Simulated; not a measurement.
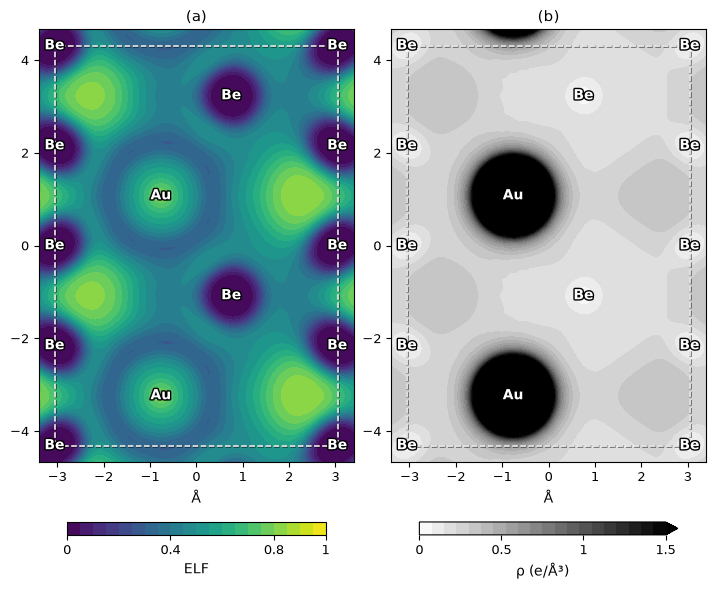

Figure. Be$_{5}$Au. (a) ELF; (b) valence pseudo-density on the (011) plane of the conventional cell.

Space group F-43m; computed without spin polarisation.

Theory: DFT PBEsol, plane waves, PAW.

In a PAW calculation such maps are meaningful between the atoms, not at the nuclei.

Question: Interpret the plot.

Answer:
- Atoms in the plane: Be and Au.
- Be–Be (2.16 Å): ρ is about 0.3 e/Å³ halfway; the ELF peaks at about 0.65 between the atoms.
- Be–Au (2.53 Å): ρ is about 0.39 e/Å³ halfway; the ELF is about 0.35 at the midpoint.
- Be–Au (2.64 Å): ρ is about 0.32 e/Å³ halfway; the ELF is about 0.35 at the midpoint.
- Between the atoms the lowest density in this plane is 0.18 e/Å³.
- The ELF has a maximum of about 0.85 in the space between the atoms, 1.3 Å from four Be atoms, on no atom or two-centre bond.
- The features right at Au lie inside the PAW spheres, where the map follows smoothed inner orbitals and isn't to be read closely.

Run time: the run behind this (6 atoms in its input) needed 2.7 s of wall time on one thread of Arm Neoverse V1. The host was shared with other jobs. The program was a development build.
